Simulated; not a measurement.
# GaH3+ (doublet): PBE, BLYP, r2SCAN, B97M-V, PBE0, B3LYP, wB97M-V, B2PLYP over vertical spin and charge gaps, def2-QZVPP

Aim: run GaH3+ (doublet) with these functionals over vertical spin and charge gaps, and hold them against the top wave-function level at the same points.

Program: an electronic-structure code, Gaussian basis. Level of theory: def2-QZVPP, all electrons in the functionals, frozen cores in the correlation of double hybrids and RPA. These are calculated values, not measurements.

Plan: PBE, BLYP, r2SCAN, B97M-V, PBE0, B3LYP, wB97M-V, B2PLYP, at charge 1, doublet; charge 0, singlet; charge 0, triplet; charge 1, quartet (not every functional at every point).

8 further runs of the same task are left out: 1 that didn't finish, 7 set aside as unsound or not needed.

### 1 What is computed

The geometry is a PBE0/def2-TZVP stationary point (not a proven minimum). No spin-orbit coupling is included. The filled d shell of Ga may be among the frozen orbitals whatever the setting's name suggests; the logs give the count.

4 atoms, charge 1, spin multiplicity 2.

Atoms are counted from 1 here; the program's logs count them from 0.

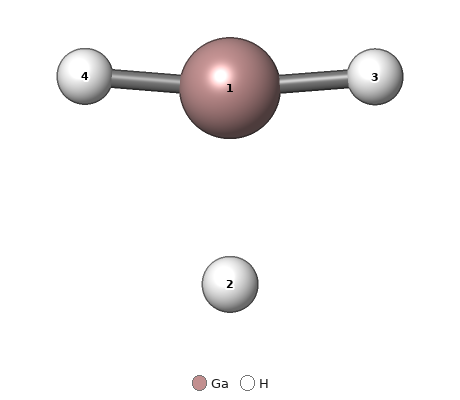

The structure; gallium pink, hydrogen white; atoms are numbered from 1 in the order of the file.

No dispersion term is added; B97M-V, wB97M-V hold VV10 nonlocal correlation. B3LYP takes the VWN-RPA correlation.

The geometry shown and the zero of energy belong to the point charge 1, doublet. The yardstick, RCCSD(T), and other wave-function levels (R restricted, U unrestricted, valence and pair active spaces) come from earlier runs.

### 2 PBE, charge 1, doublet

Contents of in.yaml:

```yaml
crystal:
  periodic: [false, false, false]
  atoms:
    - {symbol: Ga, position_ang: [0.000000, 0.025333, 0.000000]}
    - {symbol: H, position_ang: [0.000000, -2.047258, 0.000000]}
    - {symbol: H, position_ang: [0.000000, 0.147438, -1.527170]}
    - {symbol: H, position_ang: [0.000000, 0.147438, 1.527170]}
basis:
  gaussian: {orbitals: "def2-QZVPP.json"}
total_charge: 1
magnetization: {spin_polarized: true, initial_magnetization: 1}
hamiltonian: {xc: {name: PBE}}
output: {orbitals: {seedname: orbitals}}
```

On the command line:

```sh
$ dft run in.yaml --threads 1 --pin off --events-out ev --progress --plain --max-ram 2393MiB
```

The log of the run:

```text
Functional definition: PBE
  name "PBE"
  cite "Perdew, Burke & Ernzerhof, Phys. Rev. Lett. 77, 3865 (1996) doi:10.1103/PhysRevLett.77.3865"
  parent pbe
  parameter kappa = 0.804
  parameter beta = 0.06672455060314922
  exchange = pbe_x(kappa = kappa, mu = beta*pi^2/3)
  correlation = pbe_c(beta = beta)
707 factors; their error is unknown
mean field evaluation 1: about -52407.5804 eV, gradient 1.9e1 eV
mean field evaluation 2: about -52407.8663 eV, gradient 2.5e1 eV
mean field evaluation 4: about -52408.8812 eV, gradient 3.7e-1 eV
mean field evaluation 8: about -52408.8763 eV, gradient 8.7e-2 eV
mean field evaluation 16: about -52408.8764 eV, gradient 1.6e-5 eV
mean field -52408.87636456 eV, -1925.9906823854 hartree, gradient 1.6e-5 eV, S^2 0.751800; 0 other end points of the search recorded, 0 dependent functions left out
reference -52408.87640974 eV, -1925.9906840458 hartree; 17, 16 occupied and 162, 163 virtual orbitals, 707 factors
Total energy: -52408.87640974 eV, -1925.9906840458 hartree
```

Run time: 3.5 s. Hardware: 1 thread of Arm Neoverse V2, shared host.

From the report: ⟨S²⟩ of the determinant 0.752 (pure doublet: 0.75).

### 3 PBE, charge 0, singlet

Edit in.yaml of step 2 so:

```diff
@@ -9,4 +9,2 @@
   gaussian: {orbitals: "def2-QZVPP.json"}
-total_charge: 1
-magnetization: {spin_polarized: true, initial_magnetization: 1}
 hamiltonian: {xc: {name: PBE}}
```

Same command.

The log of the run:

```text
Functional definition: PBE
  name "PBE"
  cite "Perdew, Burke & Ernzerhof, Phys. Rev. Lett. 77, 3865 (1996) doi:10.1103/PhysRevLett.77.3865"
  parent pbe
  parameter kappa = 0.804
  parameter beta = 0.06672455060314922
  exchange = pbe_x(kappa = kappa, mu = beta*pi^2/3)
  correlation = pbe_c(beta = beta)
707 factors; their error is unknown
mean field evaluation 1: about -52415.4225 eV, gradient 3.8e1 eV
mean field evaluation 2: about -52411.8408 eV, gradient 6.7e1 eV
mean field evaluation 4: about -52417.6085 eV, gradient 8.9e-1 eV
mean field evaluation 8: about -52417.6052 eV, gradient 1.5e-2 eV
mean field evaluation 16: about -52417.6052 eV, gradient 9.1e-6 eV
mean field -52417.60519227 eV, -1926.3114608872 hartree, gradient 9.1e-6 eV, S^2 0.000000; 0 other end points of the search recorded, 0 dependent functions left out
reference -52417.60523895 eV, -1926.3114626024 hartree; 17, 17 occupied and 162, 162 virtual orbitals, 707 factors
Total energy: -52417.60523895 eV, -1926.3114626024 hartree
```

Wall time 2 s (1 thread of Arm Neoverse V2, shared host).

From charge 1, doublet: -201.3 kcal/mol.

### 4 PBE, charge 0, triplet

Edit in.yaml of step 3 so:

```diff
@@ -9,2 +9,3 @@
   gaussian: {orbitals: "def2-QZVPP.json"}
+magnetization: {spin_polarized: true, initial_magnetization: 2}
 hamiltonian: {xc: {name: PBE}}
```

Launched as before.

The log of the run:

```text
Functional definition: PBE
  name "PBE"
  cite "Perdew, Burke & Ernzerhof, Phys. Rev. Lett. 77, 3865 (1996) doi:10.1103/PhysRevLett.77.3865"
  parent pbe
  parameter kappa = 0.804
  parameter beta = 0.06672455060314922
  exchange = pbe_x(kappa = kappa, mu = beta*pi^2/3)
  correlation = pbe_c(beta = beta)
707 factors; their error is unknown
mean field evaluation 1: about -52413.7142 eV, gradient 2.4e1 eV
mean field evaluation 2: about -52413.1363 eV, gradient 3.8e1 eV
mean field evaluation 4: about -52415.0951 eV, gradient 6.0e-1 eV
mean field evaluation 8: about -52415.0915 eV, gradient 1.5e-2 eV
mean field evaluation 16: about -52413.4705 eV, gradient 6.0e0 eV
mean field -52415.09153262 eV, -1926.2190855988 hartree, gradient 5.6e-5 eV, S^2 2.003637; 0 other end points of the search recorded, 0 dependent functions left out
reference -52415.09158387 eV, -1926.2190874821 hartree; 18, 16 occupied and 161, 163 virtual orbitals, 707 factors
Total energy: -52415.09158387 eV, -1926.2190874821 hartree
```

Wall time 3.7 s (1 thread of Arm Neoverse V2, shared host).

From the report: ⟨S²⟩ of the determinant 2.004 (pure triplet: 2.00).

From charge 1, doublet: -143.3 kcal/mol.

### 5 BLYP, charge 1, doublet

Edit in.yaml of step 4 so:

```diff
@@ -9,4 +9,4 @@
   gaussian: {orbitals: "def2-QZVPP.json"}
-magnetization: {spin_polarized: true, initial_magnetization: 2}
-hamiltonian: {xc: {name: PBE}}
-output: {orbitals: {seedname: orbitals}}
+total_charge: 1
+magnetization: {spin_polarized: true, initial_magnetization: 1}
+hamiltonian: {xc: {name: BLYP}}
```

Launched as before.

The log of the run:

```text
Functional definition: BLYP
  name "BLYP"
  cite "Becke, Phys. Rev. A 38, 3098 (1988) doi:10.1103/PhysRevA.38.3098"
  cite "Lee, Yang & Parr, Phys. Rev. B 37, 785 (1988) doi:10.1103/PhysRevB.37.785"
  parameter beta = 0.0042
  parameter a = 0.04918
  parameter b = 0.132
  parameter c = 0.2533
  parameter d = 0.349
  exchange = b88_x(beta = beta)
  correlation = lyp_c(a = a, b = b, c = c, d = d)
707 factors; their error is unknown
mean field evaluation 1: about -52417.4742 eV, gradient 2.0e1 eV
mean field evaluation 2: about -52417.6730 eV, gradient 2.8e1 eV
mean field evaluation 4: about -52418.9035 eV, gradient 3.4e-1 eV
mean field evaluation 8: about -52418.8984 eV, gradient 8.7e-2 eV
mean field evaluation 16: about -52418.8984 eV, gradient 1.9e-5 eV
mean field -52418.89838172 eV, -1926.3589847228 hartree, gradient 1.9e-5 eV, S^2 0.751757; 0 other end points of the search recorded, 0 dependent functions left out
reference -52418.89868169 eV, -1926.3589957463 hartree; 17, 16 occupied and 162, 163 virtual orbitals, 707 factors
Total energy: -52418.89868169 eV, -1926.3589957463 hartree
```

Run time: 4.4 s. Hardware: 1 thread of Arm Neoverse V2, shared host.

From the report: ⟨S²⟩ of the determinant 0.752 (pure doublet: 0.75).

### 6 BLYP, charge 0, singlet

Edit in.yaml of step 5 so:

```diff
@@ -9,4 +9,2 @@
   gaussian: {orbitals: "def2-QZVPP.json"}
-total_charge: 1
-magnetization: {spin_polarized: true, initial_magnetization: 1}
 hamiltonian: {xc: {name: BLYP}}
```

Same command.

The log of the run:

```text
Functional definition: BLYP
  name "BLYP"
  cite "Becke, Phys. Rev. A 38, 3098 (1988) doi:10.1103/PhysRevA.38.3098"
  cite "Lee, Yang & Parr, Phys. Rev. B 37, 785 (1988) doi:10.1103/PhysRevB.37.785"
  parameter beta = 0.0042
  parameter a = 0.04918
  parameter b = 0.132
  parameter c = 0.2533
  parameter d = 0.349
  exchange = b88_x(beta = beta)
  correlation = lyp_c(a = a, b = b, c = c, d = d)
707 factors; their error is unknown
mean field evaluation 1: about -52425.1293 eV, gradient 4.0e1 eV
mean field evaluation 2: about -52420.7039 eV, gradient 7.2e1 eV
mean field evaluation 4: about -52427.6232 eV, gradient 9.7e-1 eV
mean field evaluation 8: about -52427.6211 eV, gradient 4.1e-2 eV
mean field evaluation 16: about -52427.6211 eV, gradient 9.4e-6 eV
mean field -52427.62113861 eV, -1926.6795401258 hartree, gradient 9.4e-6 eV, S^2 0.000000; 0 other end points of the search recorded, 0 dependent functions left out
reference -52427.62145501 eV, -1926.6795517533 hartree; 17, 17 occupied and 162, 162 virtual orbitals, 707 factors
Total energy: -52427.62145501 eV, -1926.6795517533 hartree
```

Run time: 2.5 s. Hardware: 1 thread of Arm Neoverse V2, shared host.

From charge 1, doublet: -201.2 kcal/mol.

### 7 BLYP, charge 0, triplet

Edit in.yaml of step 6 so:

```diff
@@ -9,2 +9,3 @@
   gaussian: {orbitals: "def2-QZVPP.json"}
+magnetization: {spin_polarized: true, initial_magnetization: 2}
 hamiltonian: {xc: {name: BLYP}}
```

The command is unchanged.

The log of the run:

```text
Functional definition: BLYP
  name "BLYP"
  cite "Becke, Phys. Rev. A 38, 3098 (1988) doi:10.1103/PhysRevA.38.3098"
  cite "Lee, Yang & Parr, Phys. Rev. B 37, 785 (1988) doi:10.1103/PhysRevB.37.785"
  parameter beta = 0.0042
  parameter a = 0.04918
  parameter b = 0.132
  parameter c = 0.2533
  parameter d = 0.349
  exchange = b88_x(beta = beta)
  correlation = lyp_c(a = a, b = b, c = c, d = d)
707 factors; their error is unknown
mean field evaluation 1: about -52423.4683 eV, gradient 2.5e1 eV
mean field evaluation 2: about -52422.7255 eV, gradient 4.1e1 eV
mean field evaluation 4: about -52424.9588 eV, gradient 6.2e-1 eV
mean field evaluation 8: about -52424.9550 eV, gradient 1.4e-2 eV
mean field evaluation 16: about -52423.3647 eV, gradient 6.3e0 eV
mean field -52424.95498997 eV, -1926.5815609706 hartree, gradient 4.6e-6 eV, S^2 2.002576; 3 other end points of the search recorded, 0 dependent functions left out
reference -52424.95529784 eV, -1926.5815722846 hartree; 18, 16 occupied and 161, 163 virtual orbitals, 707 factors
Total energy: -52424.95529784 eV, -1926.5815722846 hartree
```

It took 9 s on 1 thread of Arm Neoverse V2, shared host; peak memory 0.28 GiB.

From the report: ⟨S²⟩ of the determinant 2.003 (pure triplet: 2.00).

From charge 1, doublet: -139.7 kcal/mol.

### 8 r2SCAN, charge 1, doublet

Edit in.yaml of step 7 so:

```diff
@@ -9,3 +9,4 @@
   gaussian: {orbitals: "def2-QZVPP.json"}
-magnetization: {spin_polarized: true, initial_magnetization: 2}
-hamiltonian: {xc: {name: BLYP}}
+total_charge: 1
+magnetization: {spin_polarized: true, initial_magnetization: 1}
+hamiltonian: {xc: {name: r2SCAN}}
```

Same command.

The log of the run:

```text
Functional definition: r2SCAN
  name "r2SCAN"
  cite "Furness, Kaplan, Ning, Perdew & Sun, J. Phys. Chem. Lett. 11, 8208 (2020) doi:10.1021/acs.jpclett.0c02405"
  cite "Furness, Kaplan, Ning, Perdew & Sun, J. Phys. Chem. Lett. 11, 9248 (2020) doi:10.1021/acs.jpclett.0c03077"
  parent r2scan
  parameter k0 = 0.174
  parameter k1 = 0.065
  parameter a1 = 4.9479
  exchange = r2scan_x(k0 = k0, k1 = k1, a1 = a1)
  correlation = r2scan_c
707 factors; their error is unknown
mean field evaluation 1: about -52415.6388 eV, gradient 1.4e1 eV
mean field evaluation 2: about -52416.1449 eV, gradient 1.5e1 eV
mean field evaluation 4: about -52416.5499 eV, gradient 3.2e-1 eV
mean field evaluation 8: about -52416.5434 eV, gradient 8.6e-2 eV
mean field evaluation 16: about -52416.5434 eV, gradient 1.1e-5 eV
mean field -52416.54343591 eV, -1926.2724420604 hartree, gradient 1.1e-5 eV, S^2 0.753294; 0 other end points of the search recorded, 0 dependent functions left out
reference -52416.54345159 eV, -1926.2724426366 hartree; 17, 16 occupied and 162, 163 virtual orbitals, 707 factors
Total energy: -52416.54345159 eV, -1926.2724426366 hartree
```

Run time: 8.5 s. Hardware: 1 thread of Arm Neoverse V2, shared host.

From the report: ⟨S²⟩ of the determinant 0.753 (pure doublet: 0.75).

### 9 r2SCAN, charge 0, singlet

Edit in.yaml of step 8 so:

```diff
@@ -9,4 +9,2 @@
   gaussian: {orbitals: "def2-QZVPP.json"}
-total_charge: 1
-magnetization: {spin_polarized: true, initial_magnetization: 1}
 hamiltonian: {xc: {name: r2SCAN}}
```

The command is unchanged.

The log of the run:

```text
Functional definition: r2SCAN
  name "r2SCAN"
  cite "Furness, Kaplan, Ning, Perdew & Sun, J. Phys. Chem. Lett. 11, 8208 (2020) doi:10.1021/acs.jpclett.0c02405"
  cite "Furness, Kaplan, Ning, Perdew & Sun, J. Phys. Chem. Lett. 11, 9248 (2020) doi:10.1021/acs.jpclett.0c03077"
  parent r2scan
  parameter k0 = 0.174
  parameter k1 = 0.065
  parameter a1 = 4.9479
  exchange = r2scan_x(k0 = k0, k1 = k1, a1 = a1)
  correlation = r2scan_c
707 factors; their error is unknown
mean field evaluation 1: about -52423.8327 eV, gradient 3.0e1 eV
mean field evaluation 2: about -52422.4543 eV, gradient 4.9e1 eV
mean field evaluation 4: about -52425.2678 eV, gradient 1.1e0 eV
mean field evaluation 8: about -52425.2635 eV, gradient 2.8e-2 eV
mean field -52425.26352117 eV, -1926.5928992832 hartree, gradient 5.3e-5 eV, S^2 0.000000; 0 other end points of the search recorded, 0 dependent functions left out
reference -52425.26353667 eV, -1926.5928998527 hartree; 17, 17 occupied and 162, 162 virtual orbitals, 707 factors
Total energy: -52425.26353667 eV, -1926.5928998527 hartree
```

Run time: 4.4 s. Hardware: 1 thread of Arm Neoverse V2, shared host.

From charge 1, doublet: -201.1 kcal/mol.

### 10 r2SCAN, charge 0, triplet

Edit in.yaml of step 9 so:

```diff
@@ -9,2 +9,3 @@
   gaussian: {orbitals: "def2-QZVPP.json"}
+magnetization: {spin_polarized: true, initial_magnetization: 2}
 hamiltonian: {xc: {name: r2SCAN}}
```

Launched as before.

The log of the run:

```text
Functional definition: r2SCAN
  name "r2SCAN"
  cite "Furness, Kaplan, Ning, Perdew & Sun, J. Phys. Chem. Lett. 11, 8208 (2020) doi:10.1021/acs.jpclett.0c02405"
  cite "Furness, Kaplan, Ning, Perdew & Sun, J. Phys. Chem. Lett. 11, 9248 (2020) doi:10.1021/acs.jpclett.0c03077"
  parent r2scan
  parameter k0 = 0.174
  parameter k1 = 0.065
  parameter a1 = 4.9479
  exchange = r2scan_x(k0 = k0, k1 = k1, a1 = a1)
  correlation = r2scan_c
707 factors; their error is unknown
mean field evaluation 1: about -52421.8611 eV, gradient 1.8e1 eV
mean field evaluation 2: about -52421.8911 eV, gradient 2.7e1 eV
mean field evaluation 4: about -52422.8732 eV, gradient 6.1e-1 eV
mean field evaluation 8: about -52422.8681 eV, gradient 1.7e-2 eV
mean field -52422.86806454 eV, -1926.5048678757 hartree, gradient 6.1e-5 eV, S^2 2.008068; 0 other end points of the search recorded, 0 dependent functions left out
reference -52422.86808757 eV, -1926.5048687219 hartree; 18, 16 occupied and 161, 163 virtual orbitals, 707 factors
Total energy: -52422.86808757 eV, -1926.5048687219 hartree
```

Wall time 7.5 s (1 thread of Arm Neoverse V2, shared host).

From the report: ⟨S²⟩ of the determinant 2.008 (pure triplet: 2.00).

From charge 1, doublet: -145.8 kcal/mol.

### 11 B97M-V, charge 1, doublet

Edit in.yaml of step 10 so:

```diff
@@ -9,3 +9,4 @@
   gaussian: {orbitals: "def2-QZVPP.json"}
-magnetization: {spin_polarized: true, initial_magnetization: 2}
-hamiltonian: {xc: {name: r2SCAN}}
+total_charge: 1
+magnetization: {spin_polarized: true, initial_magnetization: 1}
+hamiltonian: {xc: {name: B97M-V}}
```

The command is unchanged.

The log of the run, cut to the lines that bear on the results:

```text
Functional definition: B97M-V
  name "B97M-V"
  cite "Mardirossian & Head-Gordon, J. Chem. Phys. 142, 074111 (2015) doi:10.1063/1.4907719"
  cite "Becke, J. Chem. Phys. 107, 8554 (1997) doi:10.1063/1.475007"
  cite "Vydrov & Van Voorhis, J. Chem. Phys. 133, 244103 (2010) doi:10.1063/1.3521275"
  # Of w^i u^j: cxij and so on, Table III.
[...]
  gx(w, u) = cx00 + cx01*u + cx02*u^2 + (cx10 + cx11*u)*w
  gss(w, u) = css00 + css02*u^2 + css10*w + (css32*w^3 + css42*w^4)*u^2
  gos(w, u) = cos00 + cos01*u + cos03*u^3 + cos10*w + cos32*w^3*u^2
[...]
      + integral(e_c_pw_mod_opposite_spin*gos(b97_w_opposite, b97_u_opposite)) + vv10(b, c)
707 factors; their error is unknown
[...]
mean field -52406.80162100 eV, -1925.9144369657 hartree, gradient 1.6e-5 eV, S^2 0.751463; 0 other end points of the search recorded, 0 dependent functions left out
reference -52406.80168446 eV, -1925.9144392980 hartree; 17, 16 occupied and 162, 163 virtual orbitals, 707 factors
Total energy: -52406.80168446 eV, -1925.9144392980 hartree
```

Run time: 16 s. Hardware: 1 thread of Arm Neoverse V2, shared host; peak memory 0.26 GiB.

From the report: ⟨S²⟩ of the determinant 0.751 (pure doublet: 0.75).

### 12 B97M-V, charge 0, singlet

Edit in.yaml of step 11 so:

```diff
@@ -9,4 +9,2 @@
   gaussian: {orbitals: "def2-QZVPP.json"}
-total_charge: 1
-magnetization: {spin_polarized: true, initial_magnetization: 1}
 hamiltonian: {xc: {name: B97M-V}}
```

Same command.

The log of the run, cut to the lines that bear on the results:

```text
Functional definition: B97M-V
  name "B97M-V"
  cite "Mardirossian & Head-Gordon, J. Chem. Phys. 142, 074111 (2015) doi:10.1063/1.4907719"
  cite "Becke, J. Chem. Phys. 107, 8554 (1997) doi:10.1063/1.475007"
  cite "Vydrov & Van Voorhis, J. Chem. Phys. 133, 244103 (2010) doi:10.1063/1.3521275"
  # Of w^i u^j: cxij and so on, Table III.
[...]
  gx(w, u) = cx00 + cx01*u + cx02*u^2 + (cx10 + cx11*u)*w
  gss(w, u) = css00 + css02*u^2 + css10*w + (css32*w^3 + css42*w^4)*u^2
  gos(w, u) = cos00 + cos01*u + cos03*u^3 + cos10*w + cos32*w^3*u^2
[...]
      + integral(e_c_pw_mod_opposite_spin*gos(b97_w_opposite, b97_u_opposite)) + vv10(b, c)
707 factors; their error is unknown
[...]
mean field -52415.84204871 eV, -1926.2466665563 hartree, gradient 3.2e-5 eV, S^2 0.000000; 0 other end points of the search recorded, 0 dependent functions left out
reference -52415.84211666 eV, -1926.2466690532 hartree; 17, 17 occupied and 162, 162 virtual orbitals, 707 factors
Total energy: -52415.84211666 eV, -1926.2466690532 hartree
```

Run time: 8 s. Hardware: 1 thread of Arm Neoverse V2, shared host.

From charge 1, doublet: -208.5 kcal/mol.

### 13 B97M-V, charge 0, triplet

Edit in.yaml of step 12 so:

```diff
@@ -9,2 +9,3 @@
   gaussian: {orbitals: "def2-QZVPP.json"}
+magnetization: {spin_polarized: true, initial_magnetization: 2}
 hamiltonian: {xc: {name: B97M-V}}
```

Launched as before.

The log of the run, cut to the lines that bear on the results:

```text
Functional definition: B97M-V
  name "B97M-V"
  cite "Mardirossian & Head-Gordon, J. Chem. Phys. 142, 074111 (2015) doi:10.1063/1.4907719"
  cite "Becke, J. Chem. Phys. 107, 8554 (1997) doi:10.1063/1.475007"
  cite "Vydrov & Van Voorhis, J. Chem. Phys. 133, 244103 (2010) doi:10.1063/1.3521275"
  # Of w^i u^j: cxij and so on, Table III.
[...]
  gx(w, u) = cx00 + cx01*u + cx02*u^2 + (cx10 + cx11*u)*w
  gss(w, u) = css00 + css02*u^2 + css10*w + (css32*w^3 + css42*w^4)*u^2
  gos(w, u) = cos00 + cos01*u + cos03*u^3 + cos10*w + cos32*w^3*u^2
[...]
      + integral(e_c_pw_mod_opposite_spin*gos(b97_w_opposite, b97_u_opposite)) + vv10(b, c)
707 factors; their error is unknown
[...]
mean field -52412.90805911 eV, -1926.1388444273 hartree, gradient 3.6e-5 eV, S^2 2.003328; 0 other end points of the search recorded, 0 dependent functions left out
reference -52412.90813299 eV, -1926.1388471422 hartree; 18, 16 occupied and 161, 163 virtual orbitals, 707 factors
Total energy: -52412.90813299 eV, -1926.1388471422 hartree
```

Wall time 13 s (1 thread of Arm Neoverse V2, shared host); peak memory 0.26 GiB.

From the report: ⟨S²⟩ of the determinant 2.003 (pure triplet: 2.00).

From charge 1, doublet: -140.8 kcal/mol.

### 14 PBE0, charge 1, doublet

Edit in.yaml of step 13 so:

```diff
@@ -9,3 +9,5 @@
   gaussian: {orbitals: "def2-QZVPP.json"}
-magnetization: {spin_polarized: true, initial_magnetization: 2}
-hamiltonian: {xc: {name: B97M-V}}
+total_charge: 1
+magnetization: {spin_polarized: true, initial_magnetization: 1}
+hamiltonian: {xc: {name: PBE0}}
+output: {orbitals: {seedname: orbitals}}
```

Launched as before.

The log of the run:

```text
Functional definition: PBE0
  name "PBE0"
  cite "Adamo & Barone, J. Chem. Phys. 110, 6158 (1999) doi:10.1063/1.478522"
  cite "Perdew, Burke & Ernzerhof, Phys. Rev. Lett. 77, 3865 (1996) doi:10.1103/PhysRevLett.77.3865"
  parent pbe
  parameter a = 0.25
  parameter kappa = 0.804
  parameter beta = 0.06672455060314922
  exchange = (1 - a)*pbe_x(kappa = kappa, mu = beta*pi^2/3) + a*exact_x
  correlation = pbe_c(beta = beta)
774 factors; their error is unknown
mean field evaluation 1: about -52409.0875 eV, gradient 1.2e1 eV
mean field evaluation 2: about -52409.6121 eV, gradient 1.0e1 eV
mean field evaluation 4: about -52409.7720 eV, gradient 2.8e-1 eV
mean field evaluation 8: about -52409.9246 eV, gradient 3.2e-1 eV
mean field evaluation 16: about -52409.9246 eV, gradient 4.8e-5 eV
mean field -52409.92459889 eV, -1926.0292042863 hartree, gradient 4.8e-5 eV, S^2 0.752325; 0 other end points of the search recorded, 0 dependent functions left out
reference -52409.92463194 eV, -1926.0292055009 hartree; 17, 16 occupied and 162, 163 virtual orbitals, 774 factors
Total energy: -52409.92463194 eV, -1926.0292055009 hartree
```

Wall time 5.5 s (1 thread of Arm Neoverse V2, shared host); peak memory 0.31 GiB.

From the report: ⟨S²⟩ of the determinant 0.752 (pure doublet: 0.75).

(Part 1 of 2 ends here.)
